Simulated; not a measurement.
## Geometry relaxation, with input and output: Pt$_{32}$S$_{31}$F (part 1 of 4)

The run: geometry relaxation of Pt$_{32}$S$_{31}$F (defect cell, 64 atoms in the cell). Method and program: DFT PBE, scalar-relativistic, plane waves, PAW, spin-polarised.

The structure derives from a Materials Project entry.

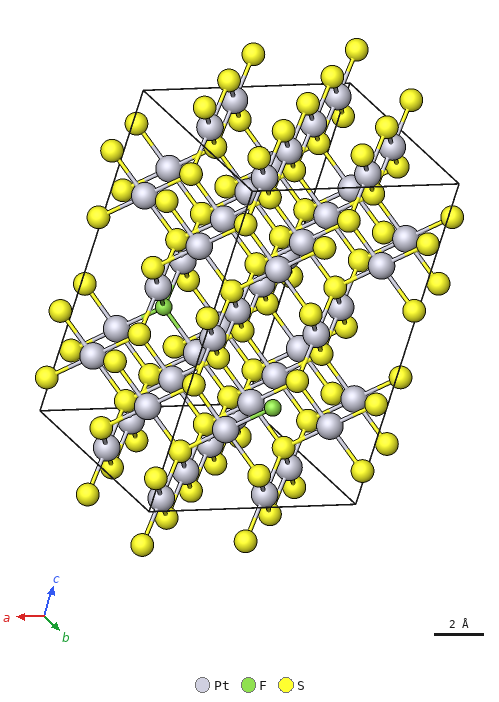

The input geometry (ball-and-stick view of the cell of the calculation, seen at an oblique angle; bonded neighbours outside the cell are drawn too). An atom can appear more than once, as a periodic image. Near neighbours in the periodic cell (some may lie outside the picture): Pt has 4 S at 2.28 to 2.34 Å; Pt has 1 F at 2.31 to 2.37 Å and 3 S at 2.28 to 2.37 Å; F has 4 Pt at 2.31 to 2.37 Å; S has 4 Pt at 2.28 to 2.37 Å.

Input:
```yaml
crystal:
  lattice:
    - [-6.988923, -6.988923, 0.0]
    - [6.988923, -6.988923, 0.0]
    - [0.0, 6.988923, 12.232588]
  atoms:
    - { symbol: Pt, position: [0.0, 0.25, 0.25] }
    - { symbol: Pt, position: [0.752299552, -0.0028322612, 0.249681327], spin: 0.5 }
    - { symbol: Pt, position: [0.0, 0.25, 0.75] }
    - { symbol: Pt, position: [0.75, 0.0, 0.75] }
    - { symbol: Pt, position: [0.0, 0.75, 0.75] }
    - { symbol: Pt, position: [0.4997289374, 0.2524945366, 0.2490313065], spin: 0.5 }
    - { symbol: Pt, position: [0.75, 0.5, 0.75] }
    - { symbol: Pt, position: [0.0, 0.75, 0.25] }
    - { symbol: Pt, position: [0.25, 0.0, 0.25] }
    - { symbol: Pt, position: [0.5, 0.25, 0.75] }
    - { symbol: Pt, position: [0.75, 0.5, 0.25] }
    - { symbol: Pt, position: [0.25, 0.0, 0.75] }
    - { symbol: Pt, position: [0.5, 0.75, 0.75] }
    - { symbol: Pt, position: [0.25, 0.5, 0.75] }
    - { symbol: Pt, position: [0.5, 0.75, 0.25] }
    - { symbol: Pt, position: [0.25, 0.5, 0.25] }
    - { symbol: Pt, position: [0.8780851813, 0.3787998452, 0.5017365469], spin: 0.5 }
    - { symbol: Pt, position: [0.6253776005, 0.127438978, 0.5000865184], spin: 0.5 }
    - { symbol: Pt, position: [0.875, 0.375, 0.0] }
    - { symbol: Pt, position: [0.625, 0.125, 0.0] }
    - { symbol: Pt, position: [0.875, 0.875, 0.0] }
    - { symbol: Pt, position: [0.375, 0.375, 0.5] }
    - { symbol: Pt, position: [0.625, 0.625, 0.0] }
    - { symbol: Pt, position: [0.875, 0.875, 0.5] }
    - { symbol: Pt, position: [0.125, 0.125, 0.5] }
    - { symbol: Pt, position: [0.375, 0.375, 0.0] }
    - { symbol: Pt, position: [0.625, 0.625, 0.5] }
    - { symbol: Pt, position: [0.125, 0.125, 0.0] }
    - { symbol: Pt, position: [0.375, 0.875, 0.0] }
    - { symbol: Pt, position: [0.125, 0.625, 0.0] }
    - { symbol: Pt, position: [0.375, 0.875, 0.5] }
    - { symbol: Pt, position: [0.125, 0.625, 0.5] }
    - { symbol: F, position: [0.6901453608, 0.1903150653, 0.3767571779], spin: 0.5 }
    - { symbol: S, position: [0.9375, 0.4375, 0.875] }
    - { symbol: S, position: [0.6875, 0.1875, 0.875] }
    - { symbol: S, position: [0.9375, 0.4375, 0.375] }
    - { symbol: S, position: [0.6875, 0.6875, 0.875] }
    - { symbol: S, position: [0.9375, 0.9375, 0.375] }
    - { symbol: S, position: [0.1875, 0.1875, 0.375] }
    - { symbol: S, position: [0.4375, 0.4375, 0.875] }
    - { symbol: S, position: [0.6875, 0.6875, 0.375] }
    - { symbol: S, position: [0.9375, 0.9375, 0.875] }
    - { symbol: S, position: [0.1875, 0.1875, 0.875] }
    - { symbol: S, position: [0.4375, 0.4375, 0.375] }
    - { symbol: S, position: [0.1875, 0.6875, 0.875] }
    - { symbol: S, position: [0.4375, 0.9375, 0.375] }
    - { symbol: S, position: [0.1875, 0.6875, 0.375] }
    - { symbol: S, position: [0.4375, 0.9375, 0.875] }
    - { symbol: S, position: [0.5634139877, 0.0656937488, 0.1231471022] }
    - { symbol: S, position: [0.8133613236, 0.3096184369, 0.6265619204] }
    - { symbol: S, position: [0.5625, 0.0625, 0.625] }
    - { symbol: S, position: [0.8125, 0.3125, 0.125] }
    - { symbol: S, position: [0.5625, 0.5625, 0.625] }
    - { symbol: S, position: [0.8125, 0.8125, 0.125] }
    - { symbol: S, position: [0.0625, 0.0625, 0.125] }
    - { symbol: S, position: [0.3125, 0.3125, 0.625] }
    - { symbol: S, position: [0.5625, 0.5625, 0.125] }
    - { symbol: S, position: [0.8125, 0.8125, 0.625] }
    - { symbol: S, position: [0.0625, 0.0625, 0.625] }
    - { symbol: S, position: [0.3125, 0.3125, 0.125] }
    - { symbol: S, position: [0.0625, 0.5625, 0.625] }
    - { symbol: S, position: [0.3125, 0.8125, 0.125] }
    - { symbol: S, position: [0.0625, 0.5625, 0.125] }
    - { symbol: S, position: [0.3125, 0.8125, 0.625] }
magnetization:
  spin_polarized: true
basis:
  ecutwfc: 420
  fft_grid_basis: typed
kpoints:
  mp_grid: { grid: [1, 1, 1] }
hamiltonian:
  xc: pbe
  pseudopotentials: { kind: paw }
scf:
  occupations: { method: gaussian, width: 0.05 }
output:
  forces: true
  stress: false
  eigenvalues: false
  bader: false
  write_density: false
  volumetric_format: npy
  populations: true
relax:
  adjacent_minimum: "off"
  max_steps: 30
  f_tol: 0.05
```

Launch command:
```bash
dft run input.yaml --threads 8 --pin off --max-ram 16384MiB --backend cpu --events-out ev --progress --plain --runs-dir out
```

The program's output:
```
settings of this run that can trade accuracy for cost: output.eigenvalues: false. Do not mix this run's numbers with those of runs without the same settings; the input reference describes each key
Engine: dft, x86_64-unknown-linux-gnu
Pseudopotentials: kind: paw
Pseudopotential: Pt, paw, valence charge 18, recommended cutoff 420 eV (normal), Pt.paw
Pseudopotential: F, paw, valence charge 7, recommended cutoff 420 eV (normal), F.paw
Pseudopotential: S, paw, valence charge 6, recommended cutoff 420 eV (normal), S.paw
Functional definition: PBE
  parameter kappa = 0.804
  parameter beta = 0.06672455060314922
  exchange = pbe_x(kappa = kappa, mu = beta*pi^2/3)
  correlation = pbe_c(beta = beta)
Crystal: 64 atoms, lattice volume = 1195.003 Å³
Basis set: ecut = 420 eV, 23349 PW (Γ), exchange–correlation on 144×144×192 points (8 copies of the dense FFT grid, shifted against one another)
Bands: 463, of which v1, the nominal top of the filled ones, is band 385 counted from 1 (384 counted from 0)
Symmetry: 1 space group operations
Space group: P1 (ITA 1), of the structure as read, at distance tolerance 1.1e-4 Å
Magnetic group: BNS 1.1 (UNI 1), of the structure as read, at distance tolerance 1.1e-4 Å
k-points: 1
Non-local potential: Pt, projectors of the file, l = 0: 3, l = 1: 2, l = 2: 2, l = 3: 1
Non-local potential: F, projectors of the file, l = 0: 2, l = 1: 2, l = 2: 1
Non-local potential: S, projectors of the file, l = 0: 2, l = 1: 2, l = 2: 2
PAW form: soft (Blöchl's): semilocal exchange-correlation on the pseudo side does not see the compensation charge
PAW one-centre angular grid: Pt, 590 points (default); XC on 64 Gauss nodes
PAW one-centre angular grid: F, 110 points (default); XC on 64 Gauss nodes
PAW one-centre angular grid: S, 110 points (default); XC on 64 Gauss nodes
Initial density: superposition of atomic densities (chi_scale 0.1, normalization cell, long waves kept (reshape's long-wave potential 0.77 eV rms))
Starting moments: Σ|m| = 2.5 μB on 5 of 64 sites
Initial wavefunctions: pseudopotential atomic-orbital guess
Functional: x = pbe(κ = 0.804, μ = 0.2195149727645171), c = pbe(β = 0.06672455060314922)
SCF iter   1: F=—  HF=-429543.736655 eV  |F-HF|=—  |Δ(HF+E_count)|=         —  Δρ=5.70e-2 (↑5.70e-2 ↓5.32e-2)  dr2=1.98e2  dr2_m=2.06e-1  M=0.536 μB ∫|m|=1.588 μB  β_m=0.30  ethr=3.10e-3  ⟨swp⟩=6.0  Hψ=3432  notcnv=0  defer=5
Mixer restart at iter 1: flushing history
preconditioner: auto → Resta (q_TF=auto, 2.535 Å⁻¹)  ε∞=8.9  [insulator: Δε(μ)=0.051 eV  Ē_g=8.632 eV  σ=0.050 eV  W_gap=0.53  n_scr=324 (ndim 8)  ℏωp=24.3 eV  f_vac=0.001  D(μ)=18.30/eV (n_scr^D=102)  ε∞_Penn≈8.9]
spin=Collinear: Resta preconditioning applied to the charge; magnetization (m = ρ↑ − ρ↓) channel mixes plain (no charge-response kernel on spin).
SCF iter   2: F=—  HF=-429536.940277 eV  |F-HF|=—  |Δ(HF+E_count)|=    6.80e0  Δρ=2.75e-2 (↑2.75e-2 ↓2.65e-2)  dr2=4.52e1  dr2_m=1.85e-1  M=0.741 μB ∫|m|=1.326 μB  β_m=0.39  ethr=3.10e-3  ⟨swp⟩=4.0  Hψ=2154  notcnv=0  defer=126
SCF iter   3: F=—  HF=-429530.895369 eV  |F-HF|=—  |Δ(HF+E_count)|=    6.04e0  Δρ=1.32e-2 (↑1.21e-2 ↓1.32e-2)  dr2=6.73e0  dr2_m=9.10e-2  M=0.795 μB ∫|m|=1.098 μB  β_m=0.52  ethr=3.10e-3  ⟨swp⟩=3.0  Hψ=1394  notcnv=0  defer=148
SCF iter   4: F=—  HF=-429530.965315 eV  |F-HF|=—  |Δ(HF+E_count)|=   6.99e-2  Δρ=4.41e-3 (↑3.40e-3 ↓4.41e-3)  dr2=5.94e-1  dr2_m=1.04e-2  M=0.697 μB ∫|m|=0.873 μB  β_m=0.63  ethr=8.75e-4  ⟨swp⟩=5.5  Hψ=2135  notcnv=0  defer=148
SCF iter   5: F=—  HF=-429531.359946 eV  |F-HF|=—  |Δ(HF+E_count)|=   3.95e-1  Δρ=1.31e-3 (↑1.04e-3 ↓1.31e-3)  dr2=6.11e-2  dr2_m=1.67e-3  M=0.589 μB ∫|m|=0.717 μB  β_m=0.76  ethr=7.72e-5  ⟨swp⟩=2.0  Hψ=1528  notcnv=0  defer=148
SCF iter   6: F=—  HF=-429531.395587 eV  |F-HF|=—  |Δ(HF+E_count)|=         —  Δρ=5.85e-4 (↑4.96e-4 ↓5.85e-4)  dr2=1.17e-2  dr2_m=1.21e-3  M=0.443 μB ∫|m|=0.539 μB  β_m=0.76  ethr=7.95e-6  ⟨swp⟩=2.0  Hψ=1447  notcnv=0  defer=148
SCF iter   7: F=—  HF=-429531.399716 eV  |F-HF|=—  |Δ(HF+E_count)|=   4.13e-3  Δρ=2.72e-4 (↑2.72e-4 ↓2.67e-4)  dr2=2.12e-3  dr2_m=4.60e-4  M=0.366 μB ∫|m|=0.443 μB  β_m=0.88  ethr=1.52e-6  ⟨swp⟩=5.0  Hψ=2516  notcnv=0  defer=148
SCF iter   8: F=—  HF=-429531.402013 eV  |F-HF|=—  |Δ(HF+E_count)|=   2.30e-3  Δρ=1.88e-4 (↑1.88e-4 ↓1.84e-4)  dr2=1.85e-3  dr2_m=2.10e-4  M=0.274 μB ∫|m|=0.330 μB  β_m=0.84  ethr=2.75e-7  ⟨swp⟩=2.0  Hψ=1516  notcnv=0  defer=148
SCF iter   9: F=—  HF=-429531.402229 eV  |F-HF|=—  |Δ(HF+E_count)|=   2.16e-4  Δρ=1.09e-4 (↑1.01e-4 ↓1.09e-4)  dr2=1.08e-4  dr2_m=1.04e-4  M=0.208 μB ∫|m|=0.250 μB  β_m=0.92  ethr=2.40e-7  ⟨swp⟩=2.0  Hψ=1440  notcnv=0  defer=148
SCF iter  10: F=—  HF=-429531.402379 eV  |F-HF|=—  |Δ(HF+E_count)|=   1.50e-4  Δρ=7.10e-5 (↑6.52e-5 ↓7.10e-5)  dr2=3.02e-5  dr2_m=4.56e-5  M=0.140 μB ∫|m|=0.167 μB  β_m=0.96  ethr=1.41e-8  ⟨swp⟩=2.5  Hψ=1698  notcnv=0  defer=148
SCF iter  11: F=—  HF=-429531.402445 eV  |F-HF|=—  |Δ(HF+E_count)|=   6.63e-5  Δρ=4.55e-5 (↑4.55e-5 ↓4.45e-5)  dr2=2.36e-5  dr2_m=1.90e-5  M=0.089 μB ∫|m|=0.106 μB  β_m=0.98  ethr=3.93e-9  ⟨swp⟩=3.0  Hψ=1904  notcnv=0  defer=148
SCF iter  12: F=—  HF=-429531.402476 eV  |F-HF|=—  |Δ(HF+E_count)|=   3.01e-5  Δρ=3.02e-5 (↑3.02e-5 ↓2.59e-5)  dr2=2.11e-5  dr2_m=4.79e-6  M=0.045 μB ∫|m|=0.053 μB  β_m=0.96  ethr=3.06e-9  ⟨swp⟩=3.0  Hψ=1850  notcnv=0  defer=148
SCF iter  13: F=-429531.402483 eV  HF=-429531.402484 eV  |F-HF|=6.07e-7  |Δ(HF+E_count)|=   8.18e-6  Δρ=7.85e-6 (↑7.70e-6 ↓7.85e-6)  dr2=3.15e-6  dr2_m=1.80e-7  M=0.012 μB ∫|m|=0.014 μB  ethr=2.75e-9  ⟨swp⟩=1.0  Hψ=2579  notcnv=0
WARN: the starting moments were not kept: the SCF closed with an absolute magnetisation of 1.3e-2 μB, where they sum to 2.5 μB in size (5 sites). That is at most 0.1 of that sum. Measured as dr2_m measures the in/out step, that magnetisation stands 6.1e-6 eV from none, at or under the dr2_threshold of 6.3e-5 eV: it is no larger than a step whose dr2_m would equal this threshold. The system may hold no moment; this SCF shows only that its start led to no more than that. To try another start: raise the starting moments (crystal.atoms[].spin, magnetization.per_species, magnetization.initial_magnetization, or on a non-collinear deck that types none of these the spinor_matrix: blocks that start its atoms; where the total moment is fixed, keep their sum and leave initial_magnetization as it is; typed ones take the place of any that the run laid by itself, positive ones on a crystal's lanthanoids without a Hubbard term where scf.initial_density.shell_occupations: [] is typed) or, if the notice of its spin-set hold's release reads "site moments contracting" or "site moments show no strong build", lengthen the hold (scf.mixing.spin_hold: { on: { confirm: 4 } }). Each may lead to a state that holds a moment. A second SCF, from the converged charge density, with the starting moments and any scf.initial_density.shell_occupations laid on it anew, would have followed, and was not run: the deck does not ask for one (magnetization.retry_lost_moments is false, the default). To let it run, set magnetization.retry_lost_moments: true and run the deck again, where that key's refused combinations let it; where memory then withholds it, that run's warning says so.
SCF 1 converged in 13 iterations: F = -429531.402483 eV  dr2 = 3.15e-6
  greatest PAW one-centre occupation: 1.000 electrons in one spin orbital (limit 2), on the Pt atom at site 19 (counted from 0), in its partial waves of l = 0
relax step   1: F+E_penalty+E_count = -429531.40248313 eV  Δ(F+E_penalty+E_count) = +0.000e0 eV  max|allowed force component| = 8.853e-1 eV/Å  Δτ_max = 0.0000 Å  (13 SCF iters, dr2 threshold 6.25e-5 eV, accepted)
Initial density: handed on by an earlier stage of this run
Starting moments: Σ|m| = 2.5 μB on 5 of 64 sites; this step starts from the density that it was given
Initial wavefunctions: those handed on with the density
iter 1 solved again at ethr=1.58e-5 eV; its pass at ethr=3.10e-3 eV (dr2=1.22e-1 eV) is discarded
SCF iter   1: F=—  HF=-429531.566412 eV  |F-HF|=—  |Δ(HF+E_count)|=         —  Δρ=2.95e-3 (↑2.95e-3 ↓2.92e-3)  dr2=1.22e-1  dr2_m=3.50e-3  M=0.009 μB ∫|m|=0.032 μB  β_m=0.65  ethr=1.58e-5  ⟨swp⟩=3.5  Hψ=3533  notcnv=0  defer=143
preconditioner: auto → Kerker (q_TF=auto, 2.341 Å⁻¹)  [metal: Δε(μ)=0.001 eV  Ē_g=8.729 eV  σ=0.050 eV  W_gap=0.01  n_scr=268 (ndim 8)  ℏωp=24.3 eV  f_vac=0.014  D(μ)=22.57/eV (n_scr^D=114)]
spin=Collinear: Kerker preconditioning applied to the charge; magnetization (m = ρ↑ − ρ↓) channel mixes plain (no charge-response kernel on spin).
SCF iter   2: F=—  HF=-429531.553379 eV  |F-HF|=—  |Δ(HF+E_count)|=   1.30e-2  Δρ=1.14e-3 (↑1.14e-3 ↓1.12e-3)  dr2=2.33e-2  dr2_m=5.68e-4  M=0.008 μB ∫|m|=0.019 μB  β_m=0.65  ethr=1.58e-5  ⟨swp⟩=2.5  Hψ=1527  notcnv=0  defer=144
SCF iter   3: F=—  HF=-429531.551909 eV  |F-HF|=—  |Δ(HF+E_count)|=   1.47e-3  Δρ=1.71e-4 (↑1.71e-4 ↓1.71e-4)  dr2=3.01e-3  dr2_m=4.60e-6  M=0.007 μB ∫|m|=0.010 μB  β_m=0.77  ethr=3.03e-6  ⟨swp⟩=2.0  Hψ=1550  notcnv=0  defer=144
SCF iter   4: F=—  HF=-429531.552016 eV  |F-HF|=—  |Δ(HF+E_count)|=   1.08e-4  Δρ=7.62e-5 (↑7.59e-5 ↓7.62e-5)  dr2=7.19e-4  dr2_m=2.80e-7  M=0.005 μB ∫|m|=0.006 μB  β_m=0.78  ethr=3.91e-7  ⟨swp⟩=2.0  Hψ=1510  notcnv=0  defer=144
SCF iter   5: F=—  HF=-429531.552154 eV  |F-HF|=—  |Δ(HF+E_count)|=   1.37e-4  Δρ=3.59e-5 (↑3.53e-5 ↓3.59e-5)  dr2=1.78e-4  dr2_m=1.23e-7  M=0.004 μB ∫|m|=0.005 μB  β_m=0.89  ethr=9.35e-8  ⟨swp⟩=2.0  Hψ=1540  notcnv=0  defer=144
SCF iter   6: F=—  HF=-429531.552228 eV  |F-HF|=—  |Δ(HF+E_count)|=   7.45e-5  Δρ=1.67e-5 (↑1.60e-5 ↓1.67e-5)  dr2=2.97e-5  dr2_m=2.33e-8  M=0.003 μB ∫|m|=0.003 μB  β_m=0.95  ethr=2.31e-8  ⟨swp⟩=2.0  Hψ=1636  notcnv=0  defer=144
SCF iter   7: F=-429531.552219 eV  HF=-429531.552227 eV  |F-HF|=8.40e-6  |Δ(HF+E_count)|=   1.21e-6  Δρ=1.09e-5 (↑1.09e-5 ↓1.02e-5)  dr2=1.13e-5  dr2_m=7.71e-9  M=0.002 μB ∫|m|=0.002 μB  ethr=3.86e-9  ⟨swp⟩=1.0  Hψ=2310  notcnv=0
the starting moments were not kept: the SCF closed with an absolute magnetisation of 2.4e-3 μB, where they sum to 2.5 μB in size (5 sites). That is at most 0.1 of that sum. Measured as dr2_m measures the in/out step, that magnetisation stands 1.8e-7 eV from none, at or under the dr2_threshold of 4.9e-5 eV: it is no larger than a step whose dr2_m would equal this threshold.
SCF 2 converged in 7 iterations: F = -429531.552219 eV  dr2 = 1.13e-5
relax step   2: F+E_penalty+E_count = -429531.55221876 eV  Δ(F+E_penalty+E_count) = -1.497e-1 eV  max|allowed force component| = 2.320e-1 eV/Å  Δτ_max = 0.0497 Å  (7 SCF iters, dr2 threshold 4.90e-5 eV, accepted)
[... from here on the SCF iterations and repeated set-up lines of each step are left out, up to the last step ...]
SCF 3 converged in 8 iterations: F = -429531.566736 eV  dr2 = 2.94e-6
relax step   3: F+E_penalty+E_count = -429531.56673586 eV  Δ(F+E_penalty+E_count) = -1.452e-2 eV  max|allowed force component| = 7.212e-2 eV/Å  Δτ_max = 0.0205 Å  (8 SCF iters, dr2 threshold 3.36e-6 eV, accepted)
SCF 4 converged in 9 iterations: F = -429531.568031 eV  dr2 = 1.24e-8
relax step   4: F+E_penalty+E_count = -429531.56803069 eV  Δ(F+E_penalty+E_count) = -1.295e-3 eV  max|allowed force component| = 6.094e-3 eV/Å  Δτ_max = 0.0070 Å  (9 SCF iters, accepted)
SCF 5 converged in 7 iterations: F = -429531.568091 eV  dr2 = 1.48e-8
relax step   5: F+E_penalty+E_count = -429531.56809069 eV  Δ(F+E_penalty+E_count) = -6.000e-5 eV  max|allowed force component| = 6.113e-3 eV/Å  Δτ_max = 0.0074 Å  (7 SCF iters, accepted)
SCF 6 converged in 5 iterations: F = -429531.568121 eV  dr2 = 4.62e-8
relax step   6: F+E_penalty+E_count = -429531.56812051 eV  Δ(F+E_penalty+E_count) = -2.982e-5 eV  max|allowed force component| = 1.514e-3 eV/Å  Δτ_max = 0.0008 Å  (5 SCF iters, accepted)
SCF 7 converged in 4 iterations: F = -429531.568125 eV  dr2 = 4.49e-8
relax step   7: F+E_penalty+E_count = -429531.56812460 eV  Δ(F+E_penalty+E_count) = -4.083e-6 eV  max|allowed force component| = 1.138e-3 eV/Å  Δτ_max = 0.0003 Å  (4 SCF iters, accepted)
SCF 8 converged in 6 iterations: F = -429531.568132 eV  dr2 = 2.33e-8
relax step   8: F+E_penalty+E_count = -429531.56813154 eV  Δ(F+E_penalty+E_count) = -6.944e-6 eV  max|allowed force component| = 1.457e-3 eV/Å  Δτ_max = 0.0009 Å  (6 SCF iters, accepted)
SCF 9 converged in 6 iterations: F = -429531.568139 eV  dr2 = 2.19e-8
relax step   9: F+E_penalty+E_count = -429531.56813861 eV  Δ(F+E_penalty+E_count) = -7.072e-6 eV  max|allowed force component| = 2.552e-3 eV/Å  Δτ_max = 0.0009 Å  (6 SCF iters, accepted)
SCF 10 converged in 7 iterations: F = -429531.568155 eV  dr2 = 7.00e-9
relax step  10: F+E_penalty+E_count = -429531.56815470 eV  Δ(F+E_penalty+E_count) = -1.609e-5 eV  max|allowed force component| = 3.821e-3 eV/Å  Δτ_max = 0.0019 Å  (7 SCF iters, accepted)
SCF 11 converged in 7 iterations: F = -429531.568188 eV  dr2 = 2.53e-8
```

The run behind this (64 atoms in its input) took 5.3 min of wall time on 8 threads of Intel Xeon at 2.5 GHz (Skylake/Cascade Lake), with a peak memory of 3 GiB. The host was shared, so the time is rough. The program was a development build.
